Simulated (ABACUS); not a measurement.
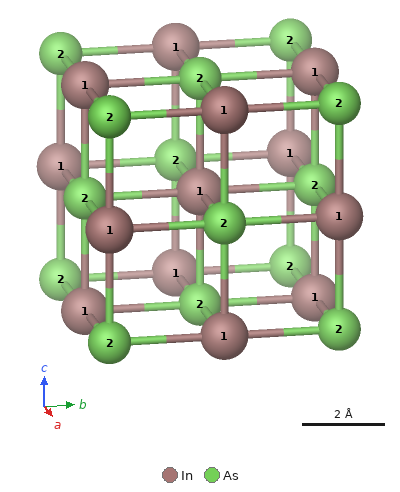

The structure as given in the input (ball-and-stick view of the cell 4 times as large as that of the calculation, set on its symmetry axes, seen slightly off an axis; atoms are numbered from 1 in the order of the input). Near neighbours in the crystal (not all of them lie inside the picture): In has 6 As at 2.88 Å; As has 6 In at 2.88 Å.

Band-structure run of InAs (part 1 of 2)

InAs (Fm-3m, 2 atoms in the cell), computed with Kohn-Sham DFT of a periodic cell, PBE, PseudoDojo NC SR 0.5 PBE stringent, no spin polarisation (ABACUS 3.10.1).

The structure derives from a Materials Project entry. It belongs to a series of runs on one base structure; here: bands on the converged density.

Input:
```
INPUT_PARAMETERS
suffix              InAs
calculation         nscf
basis_type          lcao
pseudo_dir          ./
orbital_dir         ./
symmetry            -1
dft_functional      pbe
ecutwfc             105.0
pseudo_rcut         10
nspin               1
nbands              33
ks_solver           genelpa
smearing_method     fd
smearing_sigma      0.00367493
scf_thr             1e-07
scf_nmax            100
mixing_type         broyden
mixing_beta         0.7
init_chg            file
out_band            1
```

File STRU:
```
ATOMIC_SPECIES
In 114.8180 In.upf
As 74.9216 As.upf

NUMERICAL_ORBITAL
In_confined-atom_8au_3s3p2d.orb
As_confined-atom_7au_3s3p2d.orb

LATTICE_CONSTANT
1.8897261246

LATTICE_VECTORS
0.0000000000 2.8773040000 2.8773040000
2.8773040000 0.0000000000 2.8773040000
2.8773040000 2.8773040000 0.0000000000

ATOMIC_POSITIONS
Direct

In
0.0
1
0.5000000000 0.5000000000 0.5000000000 1 1 1

As
0.0
1
0.0000000000 0.0000000000 0.0000000000 1 1 1
```

File KPT:
```
K_POINTS
12
Line
0.00000000 0.00000000 0.00000000 10 // G
0.50000000 0.00000000 0.50000000 10 // X
0.50000000 0.25000000 0.75000000 10 // W
0.37500000 0.37500000 0.75000000 10 // K
0.00000000 0.00000000 0.00000000 10 // G
0.50000000 0.50000000 0.50000000 10 // L
0.62500000 0.25000000 0.62500000 10 // U
0.50000000 0.25000000 0.75000000 10 // W
0.50000000 0.50000000 0.50000000 10 // L
0.37500000 0.37500000 0.75000000 1 // K
0.62500000 0.25000000 0.62500000 10 // U
0.50000000 0.00000000 0.50000000 1 // X
```

Command:
```bash
OMP_NUM_THREADS=1 mpirun -np 4 abacus > log
```

What the program printed:
```
ABACUS v3.10.1

               Atomic-orbital Based Ab-initio Computation at UStc

 ------------------------------------------------------------------------------------

 READING GENERAL INFORMATION
                           global_out_dir = OUT.InAs/
                           global_in_card = INPUT
                               pseudo_dir = ./
                              orbital_dir = ./
                                    DSIZE = 4
                                    GSIZE = 1

 READING UNITCELL INFORMATION
                                    ntype = 2
                  lattice constant (Bohr) = 1.88973
              lattice constant (Angstrom) = 1

 READING ATOM TYPE 1
                               atom label = In
                      L=0, number of zeta = 3
                      L=1, number of zeta = 3
                      L=2, number of zeta = 2
             number of atom for this type = 1

 READING ATOM TYPE 2
                               atom label = As
                      L=0, number of zeta = 3
                      L=1, number of zeta = 3
                      L=2, number of zeta = 2
             number of atom for this type = 1

                        TOTAL ATOM NUMBER = 2
DIRECT COORDINATES
    atom                   x                   y                   z     mag                  vx                  vy                  vz
taud_In1            0.5000000000        0.5000000000        0.5000000000  0.0000        0.0000000000        0.0000000000        0.0000000000
taud_As1            0.0000000000        0.0000000000        0.0000000000  0.0000        0.0000000000        0.0000000000        0.0000000000

                          Volume (Bohr^3) = 321.502
                             Volume (A^3) = 47.6416

 Lattice vectors: (Cartesian coordinate: in unit of a_0)
                   +0             +2.8773             +2.8773
              +2.8773                  +0             +2.8773
              +2.8773             +2.8773                  +0
 Reciprocal vectors: (Cartesian coordinate: in unit of 2 pi/a_0)
            -0.173774           +0.173774           +0.173774
            +0.173774           -0.173774           +0.173774
            +0.173774           +0.173774           -0.173774
 The esolver type has been set to : ksdft_lcao

                PAO radial cut off (Bohr) = 10

 Read in pseudopotential file is In.upf
                     pseudopotential type = NC
          exchange-correlation functional = PBE
                 nonlocal core correction = 1
                        valence electrons = 21
                                     lmax = 2
                           number of zeta = 5
                     number of projectors = 6
                           L of projector = 0
                           L of projector = 0
                           L of projector = 1
                           L of projector = 1
                           L of projector = 2
                           L of projector = 2
                PAO radial cut off (Bohr) = 10

 Read in pseudopotential file is As.upf
                     pseudopotential type = NC
          exchange-correlation functional = PBE
                 nonlocal core correction = 1
                        valence electrons = 23
                                     lmax = 2
                           number of zeta = 5
                     number of projectors = 6
                           L of projector = 0
                           L of projector = 0
                           L of projector = 1
                           L of projector = 1
                           L of projector = 2
                           L of projector = 2
     initial pseudo atomic orbital number = 26

 SETUP THE ELECTRONS NUMBER
            electron number of element In = 21
      total electron number of element In = 21
            electron number of element As = 23
      total electron number of element As = 23
            AUTOSET number of electrons:  = 44
                           occupied bands = 22
                                   NLOCAL = 44
                                   NBANDS = 33
                                   NBANDS = 33
                                   NLOCAL = 44

%%%%%%%%%%%%%%%%%%%%%%%%%%%%%%%%%%%%%%%%%%%%%%%%%%%%%%%%%%%%%%%%%%%%%%%%%%%%%%%%%%%%%%%%%%%%%%%%%%%%%%%%%%
 Warning: the number of valence electrons in pseudopotential > 3 for In: [Kr] 4d10 5s2 5p1
 Warning: the number of valence electrons in pseudopotential > 5 for As: [Ar] 3d10 4s2 4p3
 Pseudopotentials with additional electrons can yield (more) accurate outcomes, but may be less efficient.
 If you're confident that your chosen pseudopotential is appropriate, you can safely ignore this warning.
%%%%%%%%%%%%%%%%%%%%%%%%%%%%%%%%%%%%%%%%%%%%%%%%%%%%%%%%%%%%%%%%%%%%%%%%%%%%%%%%%%%%%%%%%%%%%%%%%%%%%%%%%%

 SETUP THE PLANE WAVE BASIS
 energy cutoff for charge/potential (unit:Ry) = 420
            fft grid for charge/potential = [ 54, 54, 54 ]
                        fft grid division = [ 2, 2, 2 ]
        big fft grid for charge/potential = [ 27, 27, 27 ]
                                     nbxx = 5103
                                     nrxx = 40824

 SETUP PLANE WAVES FOR CHARGE/POTENTIAL
                    number of plane waves = 46679
                         number of sticks = 1723

 PARALLEL PW FOR CHARGE/POTENTIAL
     PROC   COLUMNS(POT)             PW
        1            430          11670
        2            430          11670
        3            432          11670
        4            431          11669
 --------------- sum -------------------
        4           1723          46679
                            number of |g| = 421
                                  max |g| = 37.9278
                                  min |g| = 0.090592

----------- Double Check Mixing Parameters Begin ------------
mixing_type: broyden
mixing_beta: 0.7
mixing_gg0: 1
mixing_gg0_min: 0.1
mixing_ndim: 8
----------- Double Check Mixing Parameters End ------------

 SETUP K-POINTS
                                    nspin = 1
                                   nkstot = 102
K-POINTS DIRECT COORDINATES
 KPOINTS    DIRECT_X    DIRECT_Y    DIRECT_Z  WEIGHT
       1  0.00000000  0.00000000  0.00000000  1.0000
       2  0.05000000  0.00000000  0.05000000  1.0000
       3  0.10000000  0.00000000  0.10000000  1.0000
       4  0.15000000  0.00000000  0.15000000  1.0000
       5  0.20000000  0.00000000  0.20000000  1.0000
       6  0.25000000  0.00000000  0.25000000  1.0000
       7  0.30000000  0.00000000  0.30000000  1.0000
       8  0.35000000  0.00000000  0.35000000  1.0000
       9  0.40000000  0.00000000  0.40000000  1.0000
      10  0.45000000  0.00000000  0.45000000  1.0000
      11  0.50000000  0.00000000  0.50000000  1.0000
      12  0.50000000  0.02500000  0.52500000  1.0000
      13  0.50000000  0.05000000  0.55000000  1.0000
      14  0.50000000  0.07500000  0.57500000  1.0000
      15  0.50000000  0.10000000  0.60000000  1.0000
      16  0.50000000  0.12500000  0.62500000  1.0000
      17  0.50000000  0.15000000  0.65000000  1.0000
      18  0.50000000  0.17500000  0.67500000  1.0000
      19  0.50000000  0.20000000  0.70000000  1.0000
      20  0.50000000  0.22500000  0.72500000  1.0000
      21  0.50000000  0.25000000  0.75000000  1.0000
      22  0.48750000  0.26250000  0.75000000  1.0000
      23  0.47500000  0.27500000  0.75000000  1.0000
      24  0.46250000  0.28750000  0.75000000  1.0000
      25  0.45000000  0.30000000  0.75000000  1.0000
      26  0.43750000  0.31250000  0.75000000  1.0000
      27  0.42500000  0.32500000  0.75000000  1.0000
      28  0.41250000  0.33750000  0.75000000  1.0000
      29  0.40000000  0.35000000  0.75000000  1.0000
      30  0.38750000  0.36250000  0.75000000  1.0000
[... 72 further k points ...]

           k-point number in this process = 102
       minimum distributed K point number = 102

[... K-POINTS CARTESIAN COORDINATES: 102 rows ...]

[... K-POINTS DIRECT COORDINATES: 102 rows ...]

 SETUP PLANE WAVES FOR WAVE FUNCTIONS
     energy cutoff for wavefunc (unit:Ry) = 105
              fft grid for wave functions = [ 54, 54, 54 ]
                    number of plane waves = 6975
                         number of sticks = 499

 PARALLEL PW FOR WAVE FUNCTIONS
     PROC   COLUMNS(POT)             PW
        1            124           1744
        2            124           1744
        3            126           1744
        4            125           1743
 --------------- sum -------------------
        4            499           6975

 SET NONLOCAL PSEUDOPOTENTIAL PROJECTORS
 SET NONLOCAL PSEUDOPOTENTIAL PROJECTORS
 max number of nonlocal projetors among all species is 6

 -------------------------------------------
 NONSELF-CONSISTENT
 -------------------------------------------

 SETUP SEARCHING RADIUS FOR PROGRAM TO SEARCH ADJACENT ATOMS
                  longest orb rcut (Bohr) = 8
   longest nonlocal projector rcut (Bohr) = 1.74
                     search radius (Bohr) = 19.5
              searching radius is (Bohr)) = 19.5
         searching radius unit is (Bohr)) = 1.89
                         PeriodicBoundary = 1
                        Radius(unit:lat0) = 10.3
                                   glayer = [ 5, 5, 5 ]
                             glayer_minus = [ 4, 4, 4 ]

Find the coordinate range of the input atom(unit:lat0).
                                  min_tau = [ -23, -23, -23 ]
                                  max_tau = [ 25.9, 25.9, 25.9 ]
                                BoxNumber = [ 9, 9, 9 ]

 SETUP EXTENDED REAL SPACE GRID FOR GRID INTEGRATION
                          real space grid = [ 54, 54, 54 ]
                 big cell numbers in grid = [ 27, 27, 27 ]
             meshcell numbers in big cell = [ 2, 2, 2 ]
                        extended fft grid = [ 35, 35, 35 ]
                dimension of extened grid = [ 98, 98, 98 ]
                            UnitCellTotal = 125
              Atom number in sub-FFT-grid = 2
    Local orbitals number in sub-FFT-grid = 44
                                ParaV.nnr = 29282
                                 init_chg = file
 try to read charge from file
 Read in the charge density: OUT.InAs//InAs-CHARGE-DENSITY.restart

 LCAO ALGORITHM --------------- ION=   1  ELEC=   1--------------------------------
[... levels at 102 k points of this process ...]

 Density error is 0.00000000000
----------------------------------------------------------
     Energy           Rydberg                 eV
```
